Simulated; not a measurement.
# CrC5: a trial structure relaxed, part 2 of 3

The task: take a trial cell of CrC5 to zero force and stress.

DFT PBE, scalar-relativistic, plane waves, PAW. Earlier steps stand in the parts before.

### 4 Coarse relaxation, continued

The end of the coarse run is made exact in the group found at a tolerance of 0.06 Å and reduced to its primitive cell. The moments had died out, so spin is switched off.

input.yaml

```yaml
crystal:
  lattice:
    - [0.0, 2.8362051713, 2.8362051713]
    - [2.8362051713, 0.0, 2.8362051713]
    - [2.8362051713, 2.8362051713, 0.0]
  atoms:
    - { symbol: Cr, position: [0.0, 0.0, 0.0] }
    - { symbol: C, position: [0.7916624584, 0.4027791805, 0.4027791805] }
    - { symbol: C, position: [0.75, 0.75, 0.75] }
    - { symbol: C, position: [0.4027791805, 0.4027791805, 0.7916624584] }
    - { symbol: C, position: [0.4027791805, 0.7916624584, 0.4027791805] }
    - { symbol: C, position: [0.4027791805, 0.4027791805, 0.4027791805] }
basis:
  ecutwfc: 420
kpoints:
  mp_grid: { grid: [6, 6, 6] }
hamiltonian:
  xc: pbe
scf:
  occupations: { method: gaussian, width: 0.1 }
  lower_state_search: "off"
output:
  forces: true
  stress: true
  eigenvalues: true
relax:
  adjacent_minimum: "off"
  f_tol: 0.04
  max_steps: 70
  cell: { stress_tol: 0.4 }
```

Run with:

```bash
dft run input.yaml --threads 1 --pin off --max-ram 2560MiB --backend cpu --events-out ev --progress --plain --runs-dir out
```

Output (excerpt; [...] marks lines left out):

```text
[...]
relax step   2: F+E_penalty+E_count = -4615.07306972 eV  Δ(F+E_penalty+E_count) = -1.349e-9 eV  max|allowed force component| = 1.384e-2 eV/Å  Δτ_max = 0.0000 Å  P = +0.246 GPa  Ω = 45.629 Å³  stress off target by 2.46e-1 GPa  SCF on the basis re-selected at this cell (its energy is not [...]
SCF converged after 7 iterations
Free energy (F): -4615.073070 eV
[...]
E sigma→0 (E₀):  -4615.064947 eV
[...]
  atoms:
    - { symbol: Cr, position: [1.1564823175332829e-17, 1.1564823175332829e-17, 1.1564823175332829e-17] }
    - { symbol: C, position: [0.7916624584250002, 0.40277918052499995, 0.40277918052499995] }
    - { symbol: C, position: [0.75, 0.75, 0.75] }
    - { symbol: C, position: [0.40277918052499995, 0.40277918052499995, 0.7916624584250002] }
    - { symbol: C, position: [0.40277918052499995, 0.7916624584250002, 0.40277918052499995] }
    - { symbol: C, position: [0.40277918052499995, 0.40277918052499995, 0.40277918052499995] }
```

Run time: 4.4 s. Hardware: 1 thread of Arm Neoverse V1, shared host; peak memory 0.31 GiB.

### 5 Relaxation on the finer mesh

The end of the coarse run is made exact in the group found at a tolerance of 0.06 Å and reduced to its primitive cell.

input.yaml

```yaml
crystal:
  lattice:
    - [0.0, 2.8362051713, 2.8362051713]
    - [2.8362051713, 0.0, 2.8362051713]
    - [2.8362051713, 2.8362051713, 0.0]
  atoms:
    - { symbol: Cr, position: [0.0, 0.0, 0.0] }
    - { symbol: C, position: [0.5972208195, 0.5972208195, 0.2083375416] }
    - { symbol: C, position: [0.25, 0.25, 0.25] }
    - { symbol: C, position: [0.5972208195, 0.5972208195, 0.5972208195] }
    - { symbol: C, position: [0.2083375416, 0.5972208195, 0.5972208195] }
    - { symbol: C, position: [0.5972208195, 0.2083375416, 0.5972208195] }
basis:
  ecutwfc: 420
kpoints:
  mp_grid: { grid: [12, 12, 12] }
hamiltonian:
  xc: pbe
scf:
  occupations: { method: gaussian, width: 0.1 }
output:
  forces: true
  stress: true
  eigenvalues: true
  write_density: true
  write_potential: true
  elf: true
  volumetric_format: npy
relax:
  adjacent_minimum: "off"
  f_tol: 0.01
  max_steps: 80
  cell: { stress_tol: 0.05 }
```

Run with:

```bash
dft run input.yaml --threads 1 --pin off --max-ram 2560MiB --backend cpu --events-out ev --progress --plain --runs-dir out
```

Output:

```text
Warning: RAYON_NUM_THREADS=1 ignored (pool sized by the plan → 1); use --threads N
[... 9 set-up lines as earlier in the session ...]
Crystal: 6 atoms, lattice volume = 45.629 Å³
Basis set: ecut = 420 eV, 893 PW (Γ), exchange–correlation on 54×54×54 points (8 copies of the dense FFT grid, shifted against one another)
Bands: 23, of which v1, the nominal top of the filled ones, is band 17 counted from 1 (16 counted from 0)
[... 1 set-up line as earlier in the session ...]
Space group: F-43m (ITA 216), of the structure as read, at distance tolerance 3.6e-5 Å
k-points: 72 of 1728 (time reversal used)
[... 5 set-up lines as earlier in the session ...]
Initial density: superposition of atomic densities (neutral atoms: chi_scale 0, normalization atom), corrected by the library's trained network
[... 2 set-up lines as earlier in the session ...]
SCF iter   1: F=—  HF=-4615.080243 eV  |F-HF|=—  |Δ(HF+E_count)|=         —  Δρ=1.49e-2  dr2=6.73e-2  ethr=1.77e-3  ⟨swp⟩=5.4  Hψ=6757  notcnv=0
preconditioner: auto → Kerker (q_TF=auto, 2.598 Å⁻¹)  [metal: Δε(μ)=0.017 eV  Ē_g=8.311 eV  σ=0.100 eV  W_gap=0.09  n_scr=14 (ndim 8)  ℏωp=28.0 eV  f_vac=0.000  D(μ)=2.45/eV (n_scr^D=14)]
SCF iter   2: F=—  HF=-4615.078876 eV  |F-HF|=—  |Δ(HF+E_count)|=   1.37e-3  Δρ=7.92e-3  dr2=2.20e-2  ethr=1.98e-4  ⟨swp⟩=1.0  Hψ=2232  notcnv=0
SCF iter   3: F=—  HF=-4615.078080 eV  |F-HF|=—  |Δ(HF+E_count)|=   7.96e-4  Δρ=8.93e-4  dr2=4.19e-4  ethr=6.48e-5  ⟨swp⟩=2.3  Hψ=2075  notcnv=0
SCF iter   4: F=—  HF=-4615.078029 eV  |F-HF|=—  |Δ(HF+E_count)|=   5.08e-5  Δρ=4.46e-4  dr2=1.33e-4  ethr=1.23e-6  ⟨swp⟩=2.2  Hψ=2401  notcnv=0
SCF iter   5: F=—  HF=-4615.078021 eV  |F-HF|=—  |Δ(HF+E_count)|=   7.98e-6  Δρ=6.10e-5  dr2=2.09e-6  ethr=3.92e-7  ⟨swp⟩=1.1  Hψ=1584  notcnv=0
SCF iter   6: F=—  HF=-4615.078010 eV  |F-HF|=—  |Δ(HF+E_count)|=   1.09e-5  Δρ=7.05e-6  dr2=1.38e-8  ethr=2.94e-10  ⟨swp⟩=9.9  Hψ=10473  notcnv=0
SCF iter   7: F=-4615.078010 eV  HF=-4615.078010 eV  |F-HF|=6.04e-10  |Δ(HF+E_count)|=   2.99e-9  Δρ=1.56e-6  dr2=1.04e-9  ethr=4.07e-11  ⟨swp⟩=4.9  Hψ=8187  notcnv=0
SCF 1 converged in 7 iterations: F = -4615.078010 eV  dr2 = 1.04e-9
relax step   1: F+E_penalty+E_count = -4615.07801036 eV  Δ(F+E_penalty+E_count) = +0.000e0 eV  max|allowed force component| = 2.979e-3 eV/Å  Δτ_max = 0.0000 Å  P = +0.251 GPa  Ω = 45.629 Å³  (7 SCF iters, dr2 threshold 1.00e-7 eV, accepted)
Crystal: 6 atoms, lattice volume = 45.681 Å³
Initial density: handed on by an earlier stage of this run
Initial wavefunctions: those handed on with the density
iter 1 solved again at ethr=2.69e-7 eV; its pass at ethr=3.10e-3 eV (dr2=9.13e-5 eV) is discarded
SCF iter   1: F=—  HF=-4615.077894 eV  |F-HF|=—  |Δ(HF+E_count)|=         —  Δρ=3.92e-4  dr2=9.17e-5  ethr=2.69e-7  ⟨swp⟩=1.0  Hψ=7679  notcnv=0
preconditioner: auto → Kerker (q_TF=auto, 2.597 Å⁻¹)  [metal: Δε(μ)=0.006 eV  Ē_g=8.289 eV  σ=0.100 eV  W_gap=0.03  n_scr=14 (ndim 8)  ℏωp=28.0 eV  f_vac=0.000  D(μ)=2.40/eV (n_scr^D=14)]
SCF iter   2: F=—  HF=-4615.077887 eV  |F-HF|=—  |Δ(HF+E_count)|=   6.25e-6  Δρ=1.61e-4  dr2=1.72e-5  ethr=2.69e-7  ⟨swp⟩=1.0  Hψ=1656  notcnv=0
SCF iter   3: F=—  HF=-4615.077886 eV  |F-HF|=—  |Δ(HF+E_count)|=   1.02e-6  Δρ=3.08e-5  dr2=7.23e-7  ethr=5.05e-8  ⟨swp⟩=1.0  Hψ=1656  notcnv=0
iter 4 did not close the SCF: its close was put off for the readings that it lacked (scf_convergence_deferred on its scf_iter line)
SCF iter   4: F=-4615.077886 eV  HF=-4615.077886 eV  |F-HF|=2.34e-9  |Δ(HF+E_count)|=   3.76e-8  Δρ=4.10e-6  dr2=6.45e-9  ethr=2.13e-9  ⟨swp⟩=1.0  Hψ=1657  notcnv=0
iter 5 did not close the SCF: its close was put off for the readings that it lacked (scf_convergence_deferred on its scf_iter line)
SCF iter   5: F=-4615.077886 eV  HF=-4615.077886 eV  |F-HF|=6.53e-10  |Δ(HF+E_count)|=  6.55e-11  Δρ=1.26e-6  dr2=8.83e-10  ethr=1.90e-11  ⟨swp⟩=2.5  Hψ=2802  notcnv=0
SCF iter   6: F=-4615.077886 eV  HF=-4615.077886 eV  |F-HF|=2.00e-11  |Δ(HF+E_count)|=  7.28e-12  Δρ=1.92e-7  dr2=2.67e-11  ethr=2.60e-12  ⟨swp⟩=4.8  Hψ=7020  notcnv=0
SCF 2 converged in 6 iterations: F = -4615.077886 eV  dr2 = 2.67e-11
relax step   2: F+E_penalty+E_count = -4615.07788639 eV  Δ(F+E_penalty+E_count) = +1.240e-4 eV  max|allowed force component| = 2.109e-3 eV/Å  Δτ_max = 0.0003 Å  P = +0.065 GPa  Ω = 45.681 Å³  energy of the carried Pulay correction = -1.814e-4 eV  (6 SCF iters, dr2 threshold 1.58e-7 eV, accepted)
Crystal: 6 atoms, lattice volume = 45.703 Å³
iter 1 solved again at ethr=3.78e-8 eV; its pass at ethr=3.10e-3 eV (dr2=1.28e-5 eV) is discarded
SCF iter   1: F=—  HF=-4615.077822 eV  |F-HF|=—  |Δ(HF+E_count)|=         —  Δρ=1.48e-4  dr2=1.29e-5  ethr=3.78e-8  ⟨swp⟩=1.0  Hψ=7678  notcnv=0
preconditioner: auto → Kerker (q_TF=auto, 2.597 Å⁻¹)  [metal: Δε(μ)=0.006 eV  Ē_g=8.287 eV  σ=0.100 eV  W_gap=0.03  n_scr=14 (ndim 8)  ℏωp=28.0 eV  f_vac=0.000  D(μ)=2.40/eV (n_scr^D=14)]
SCF iter   2: F=—  HF=-4615.077823 eV  |F-HF|=—  |Δ(HF+E_count)|=   1.21e-6  Δρ=6.07e-5  dr2=2.37e-6  ethr=3.78e-8  ⟨swp⟩=1.0  Hψ=1656  notcnv=0
SCF iter   3: F=—  HF=-4615.077817 eV  |F-HF|=—  |Δ(HF+E_count)|=   6.39e-6  Δρ=1.11e-5  dr2=8.97e-8  ethr=6.98e-9  ⟨swp⟩=1.0  Hψ=1656  notcnv=0
iter 4 did not close the SCF: its close was put off for the readings that it lacked (scf_convergence_deferred on its scf_iter line)
SCF iter   4: F=-4615.077817 eV  HF=-4615.077817 eV  |F-HF|=2.18e-11  |Δ(HF+E_count)|=   4.11e-9  Δρ=1.57e-6  dr2=6.48e-10  ethr=2.64e-10  ⟨swp⟩=1.1  Hψ=1667  notcnv=0
iter 5 did not close the SCF: its close was put off for the readings that it lacked (scf_convergence_deferred on its scf_iter line)
SCF iter   5: F=-4615.077817 eV  HF=-4615.077817 eV  |F-HF|=9.64e-11  |Δ(HF+E_count)|=  1.03e-10  Δρ=4.75e-7  dr2=1.27e-10  ethr=1.91e-12  ⟨swp⟩=2.7  Hψ=2959  notcnv=0
SCF iter   6: F=-4615.077817 eV  HF=-4615.077817 eV  |F-HF|=9.09e-12  |Δ(HF+E_count)|=  9.09e-13  Δρ=1.13e-7  dr2=9.10e-12  ethr=1.00e-12  ⟨swp⟩=4.0  Hψ=6513  notcnv=0
SCF 3 converged in 6 iterations: F = -4615.077817 eV  dr2 = 9.10e-12
relax step   3: F+E_penalty+E_count = -4615.07781670 eV  Δ(F+E_penalty+E_count) = +6.969e-5 eV  max|allowed force component| = 1.062e-3 eV/Å  Δτ_max = 0.0002 Å  P = -0.008 GPa  Ω = 45.703 Å³  energy of the carried Pulay correction = -2.568e-4 eV  (6 SCF iters, accepted)
Initial wavefunctions: pseudopotential atomic-orbital guess (no wavefunctions were taken with the density)
iter 1 solved again at ethr=2.59e-7 eV; its pass at ethr=3.10e-3 eV (dr2=8.79e-5 eV) is discarded
SCF iter   1: F=—  HF=-4615.078101 eV  |F-HF|=—  |Δ(HF+E_count)|=         —  Δρ=1.07e-5  dr2=1.75e-8  ethr=2.59e-7  ⟨swp⟩=2.9  Hψ=10622  notcnv=0
eigensolver tolerance schedule: the retry pair's looser diagonalisation over-reported the residual by 5037.00 of it (diagonalisation noise at 0.72 of the residual, at the tolerance the schedule requests for it); recorded, not acted on — ethr = c·dr2/N_el stays at c = 1.0e-1
preconditioner: auto → Kerker (q_TF=auto, 2.597 Å⁻¹)  [metal: Δε(μ)=0.006 eV  Ē_g=8.287 eV  σ=0.100 eV  W_gap=0.04  n_scr=14 (ndim 8)  ℏωp=28.0 eV  f_vac=0.000  D(μ)=2.40/eV (n_scr^D=14)]
SCF iter   2: F=—  HF=-4615.078096 eV  |F-HF|=—  |Δ(HF+E_count)|=   5.93e-6  Δρ=5.59e-6  dr2=3.84e-9  ethr=5.13e-11  ⟨swp⟩=3.0  Hψ=2829  notcnv=0
SCF iter   3: F=—  HF=-4615.078096 eV  |F-HF|=—  |Δ(HF+E_count)|=   3.27e-9  Δρ=1.34e-6  dr2=5.08e-10  ethr=1.13e-11  ⟨swp⟩=2.4  Hψ=2626  notcnv=0
iter 4 did not close the SCF: its close was put off for the readings that it lacked (scf_convergence_deferred on its scf_iter line)
SCF iter   4: F=-4615.078096 eV  HF=-4615.078096 eV  |F-HF|=1.18e-11  |Δ(HF+E_count)|=  9.28e-11  Δρ=2.05e-7  dr2=1.69e-11  ethr=1.49e-12  ⟨swp⟩=1.0  Hψ=1656  notcnv=0
iter 5 did not close the SCF: its close was put off for the readings that it lacked (scf_convergence_deferred on its scf_iter line)
SCF iter   5: F=-4615.078096 eV  HF=-4615.078096 eV  |F-HF|=1.82e-12  |Δ(HF+E_count)|=  1.82e-12  Δρ=9.26e-8  dr2=3.31e-12  ethr=1.00e-12  ⟨swp⟩=1.0  Hψ=1656  notcnv=0
iter 6 did not close the SCF: its close was put off for the readings that it lacked (scf_convergence_deferred on its scf_iter line)
SCF iter   6: F=-4615.078096 eV  HF=-4615.078096 eV  |F-HF|=0.00e0  |Δ(HF+E_count)|=    0.00e0  Δρ=1.75e-8  dr2=1.79e-13  ethr=1.00e-12  ⟨swp⟩=1.0  Hψ=1656  notcnv=0
iter 7 did not close the SCF: its close was put off for the readings that it lacked (scf_convergence_deferred on its scf_iter line)
SCF iter   7: F=-4615.078096 eV  HF=-4615.078096 eV  |F-HF|=9.09e-13  |Δ(HF+E_count)|=  9.09e-13  Δρ=2.32e-9  dr2=4.48e-15  ethr=1.00e-12  ⟨swp⟩=1.0  Hψ=1656  notcnv=0
SCF iter   8: F=-4615.078096 eV  HF=-4615.078096 eV  |F-HF|=9.09e-13  |Δ(HF+E_count)|=  9.09e-13  Δρ=8.67e-10  dr2=4.88e-16  ethr=1.00e-12  ⟨swp⟩=2.1  Hψ=4460  notcnv=0
SCF 4 converged in 8 iterations: F = -4615.078096 eV  dr2 = 4.88e-16
relax step   4: F+E_penalty+E_count = -4615.07809557 eV  Δ(F+E_penalty+E_count) = -2.789e-4 eV  max|allowed force component| = 1.038e-3 eV/Å  Δτ_max = 0.0000 Å  P = +0.001 GPa  Ω = 45.703 Å³  stress off target by 1.31e-3 GPa  SCF on the basis re-selected at this cell (its energy is not comparable with the rows above)  (8 SCF iters)
basis re-selected at this cell: Δ(F+E_penalty+E_count) = -2.789e-4 eV, ΔP = +0.009 GPa vs the last step (what re-selecting the basis moved, of the pressure what is left beyond the Pulay correction that the steps carried, after the strain that the cell walked since its last selection, with what the two solves' SCF thresholds leave and, on support functions, any second-order correction that the steps lacked; it is no measure of the basis error at this ecutwfc). This SCF's stress stands 1.31e-3 GPa from its target on what of the cell is left free (relax.cell.stress_tol is 5.00e-2 GPa) and its largest allowed force component is 1.04e-3 eV/Å (relax.f_tol is 1.00e-2 eV/Å): within both
SCF converged after 8 iterations
Free energy (F): -4615.078096 eV
Harris-Foulkes:  -4615.078096 eV  (|F-HF|=9.09e-13)
Internal energy: -4615.066084 eV  (E = F + TS)
E sigma→0 (E₀):  -4615.072090 eV
Entropy (-TS):   -0.012012 eV (-2.002 meV/atom)
Fermi energy:    13.066609 eV
--- Per-component energies (eV) ---
  E_band       = -139.823053
  E_kinetic    = 768.342499
  E_local      = -1828.431981  (includes V_loc(G=0)·N_el)
  E_nonlocal   = 216.754847
  E_hartree    = 718.990805
  E_xc         = -375.851058
  E_vxc        = -470.603036  (∫ρ·V_xc dr)
  E_paw        = -1684.719322  (= ΣΔE_a)
  E_vpaw       = -263.867461  (= ΣTr[D̂ρ^β])
  E_aug_tail   = 0.000469  (compensation charges beyond the density's cutoff)
  E_ewald      = -2430.152344
  E_smearing   = -0.012012  (= −TS)
  E_closure    = 0.000000  (closes the sum)
  Σ components = -4615.078096   (vs F -4615.078096, Δ=0.00e0)
--- Forces (eV/Å), atoms counted from 1 ---
  atom   1  Cr    -0.00000000     0.00000000     0.00000000
  atom   2  C      0.00103786     0.00103786    -0.00103786
  atom   3  C      0.00000000    -0.00000000    -0.00000000
  atom   4  C     -0.00103786    -0.00103786    -0.00103786
  atom   5  C     -0.00103786     0.00103786     0.00103786
  atom   6  C      0.00103786    -0.00103786     0.00103786
  max |Σ_I F_I| component: 6.48e-16 eV/Å
--- Stress (GPa, compression-positive) ---
        0.001308       0.000000       0.000000
        0.000000       0.001308       0.000000
        0.000000       0.000000       0.001308
  P = ⅓ Tr σ = 0.0013 GPa (0.013 kbar)
--- Band table (eV; the first three rows and the last of 72) ---
  k-point 0: bands = ["-59.3163", "-30.6504", "-30.6504", "-30.6504", "-8.5067", "1.6543", "3.6943", "3.6943", "3.6943", "7.2107", "7.3829", "7.3829", "7.3829", "8.3354", "8.3354", "13.9530", "13.9530", "13.9530", "14.4776", "14.4776", "14.4776", "15.0664", "15.0664"]
  k-point 1: bands = ["-59.3163", "-30.6510", "-30.6505", "-30.6505", "-8.4766", "1.4086", "3.6196", "3.6196", "3.8297", "6.5574", "7.4931", "7.4931", "8.3617", "8.4089", "8.4089", "13.4516", "13.7476", "13.7476", "14.5126", "14.5126", "14.8221", "15.1726", "15.1726"]
  k-point 2: bands = ["-59.3162", "-30.6526", "-30.6507", "-30.6507", "-8.3923", "0.8762", "3.4361", "3.4361", "3.9336", "6.3812", "7.7336", "7.7336", "8.6727", "8.6727", "9.5762", "12.7458", "13.3534", "13.3534", "14.4771", "14.4771", "15.0923", "15.3972", "15.3972"]
  k-point 71: bands = ["-59.3159", "-30.6562", "-30.6559", "-30.6538", "-7.8886", "-0.1669", "1.1202", "1.8235", "6.6695", "7.0727", "7.2622", "8.0955", "9.9364", "11.8562", "11.9286", "12.2629", "12.7249", "13.3836", "13.5891", "14.6668", "14.8399", "15.3944", "15.4716"]
--- Relaxed structure (3 steps of the walk, 3 accepted, 1 SCFs on fresh bases) ---
  F+E_penalty+E_count = -4615.07809557 eV   max|allowed force component| = 1.038e-3 eV/Å   (the final SCF, on the basis selected at the relaxed cell)
  cell:  # Å, volume = 45.7028 Å³
    - [1.426704169210765e-33, 2.8377289036083084, 2.8377289036083084]
    - [2.8377289036083084, 4.1017744864809494e-33, 2.8377289036083084]
    - [2.8377289036083084, 2.8377289036083084, -6.1144464394747095e-34]
  atoms:
    - { symbol: Cr, position: [-5.574805026924482e-21, 1.5927972818969082e-21, 2.3891975384327825e-21] }
    - { symbol: C, position: [0.5971679827600069, 0.5971679827600069, 0.20849605171997954] }
    - { symbol: C, position: [0.25, 0.25, 0.25] }
    - { symbol: C, position: [0.5971679827600069, 0.5971679827600069, 0.5971679827600069] }
    - { symbol: C, position: [0.20849605171997954, 0.5971679827600069, 0.5971679827600069] }
    - { symbol: C, position: [0.5971679827600069, 0.20849605171997954, 0.5971679827600069] }
```

Run time: 36 s. Hardware: 1 thread of Arm Neoverse V1, shared host; peak memory 0.38 GiB.

The steps of the relaxation:

| step | E - E(step 1) (eV/cell) | largest force component (eV/Å) | pressure (GPa) | volume (Å³) |
| --- | --- | --- | --- | --- |
| 1 | 0.0000 | 0.0030 | 0.25 | 45.63 |
| 2 | 0.0001 | 0.0021 | 0.06 | 45.68 |
| 3 | 0.0002 | 0.0011 | -0.01 | 45.70 |
| 4 | -0.0001 | 0.0010 | 0.00 | 45.70 |

Step 1 is the start. Step 4 repeats the geometry before it on a plane-wave basis chosen anew for that cell, so its energy need not be comparable with the rows above.

Lengths and angles in the start's conventional setting:

|  | before | after | change |
| --- | --- | --- | --- |
| a (Å) | 5.672 | 5.675 | +0.1 % |
| b (Å) | 5.672 | 5.675 | +0.1 % |
| c (Å) | 5.672 | 5.675 | +0.1 % |
| volume (Å³/atom) | 7.60 | 7.62 | +0.2 % |
| shortest distance (Å) | 1.560 | 1.560 | 0.0 % |
| space group (0.01 Å) | F-43m | F-43m | same |

The run keeps the 24 symmetry operations of the start, so it could not have lowered the symmetry.

The maps below are laid out on this run's own conventional cell (a, b, c = 5.675, 5.675, 5.675 Å).

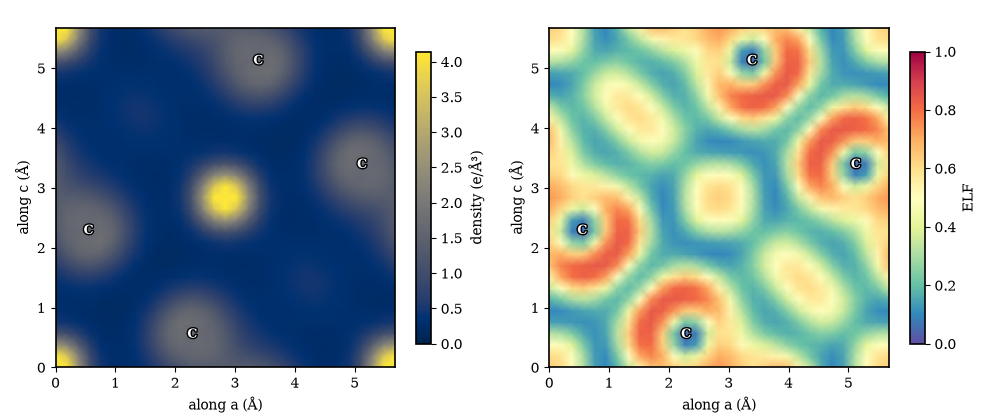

Density (left) and ELF (right) in a lattice plane of the grid's cell (edges 5.68 and 5.68 Å, at 0.097 of the third edge), which holds C. Only atoms in the plane are labelled; the density scale stops at 4.14 e/Å³. Both are smooth fields of the valence electrons: close to the nuclei they are not physical.

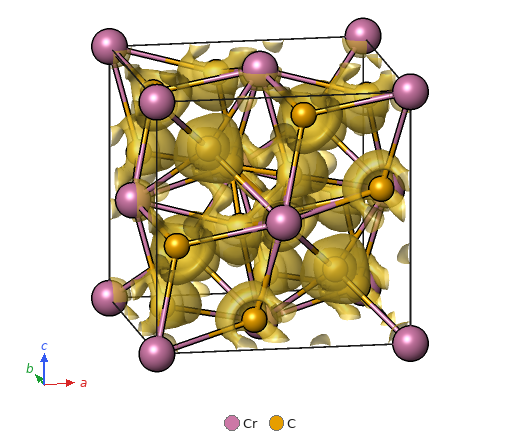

Surface of ELF = 0.75, drawn in one cell.

Outside the cores ELF peaks at 0.86 in the shell around C, 0.6 Å from C; 0.81 on the C–C line, 0.8 Å from C.

### 6 Variant: mp_grid.grid [8, 8, 8], mp_grid.shift [0.5, 0.5, 0.5], scf.algorithm direct_min

input.yaml

```yaml
crystal:
  lattice:
    - [0.0, 2.8377289036, 2.8377289036]
    - [2.8377289036, 0.0, 2.8377289036]
    - [2.8377289036, 2.8377289036, 0.0]
  atoms:
    - { symbol: Cr, position: [0.0, 0.0, 0.0] }
    - { symbol: C, position: [0.5971679828, 0.5971679828, 0.2084960517] }
    - { symbol: C, position: [0.25, 0.25, 0.25] }
    - { symbol: C, position: [0.5971679828, 0.5971679828, 0.5971679828] }
    - { symbol: C, position: [0.2084960517, 0.5971679828, 0.5971679828] }
    - { symbol: C, position: [0.5971679828, 0.2084960517, 0.5971679828] }
basis:
  ecutwfc: 420
kpoints:
  mp_grid: { grid: [8, 8, 8], shift: [0.5, 0.5, 0.5] }
hamiltonian:
  xc: pbe
scf:
  occupations: { method: gaussian, width: 0.1 }
  algorithm: direct_min
output:
  forces: true
  eigenvalues: true
  stress: true
```

Run with:

```bash
dft run input.yaml --threads 1 --pin off --max-ram 2560MiB --backend cpu --events-out ev --progress --plain --runs-dir out
```

Output (excerpt; [...] marks lines left out):

```text
Warning: crystal.symmetry: narrowed to the stabiliser of the k-point mesh — unitary ops 24 → 6; excluded 18 operations that carry a point of the 8×8×8 mesh (shift [0.5, 0.5, 0.5]) off the mesh (the run samples exactly the mesh kpoints.mp_grid names, as under crystal.symmetry.detect: [...]
Warning: RAYON_NUM_THREADS=1 ignored (pool sized by the plan → 1); use --threads N
[...]
[... 3 set-up lines as earlier in the session ...]
[...]
--- Forces (eV/Å), atoms counted from 1 ---
  atom   1  Cr    -0.00900726    -0.00900726    -0.00900726
  atom   2  C      0.00694060     0.00694060    -0.00026261
  atom   3  C     -0.00215759    -0.00215759    -0.00215759
  atom   4  C     -0.00244963    -0.00244963    -0.00244963
  atom   5  C     -0.00026261     0.00694060     0.00694060
  atom   6  C      0.00694060    -0.00026261     0.00694060
[...]
--- Stress (GPa, compression-positive) ---
       -0.002763      -0.099125      -0.099125
       -0.099125      -0.002763      -0.099125
       -0.099125      -0.099125      -0.002763
  P = ⅓ Tr σ = -0.0028 GPa (-0.028 kbar)
--- Band table (eV; the first three rows and the last of 60) ---
[... band rows left out ...]
[...]
```

It took 17 s on 1 thread of Arm Neoverse V1, shared host; peak memory 0.42 GiB.

```csv
run,ending,energy change,pressure (GPa),gap (eV),force (eV/Å),cycles,time
step 5,converged,0,0.0,0.00,0.00,-,36 s
variant,converged,-0.2 meV/atom,0.0,0.00,0.02,6,17 s
```

Changing the k-point mesh and solver leaves the energy as it was (-0.2 meV/atom).

(Continued in part 3 of 3.)
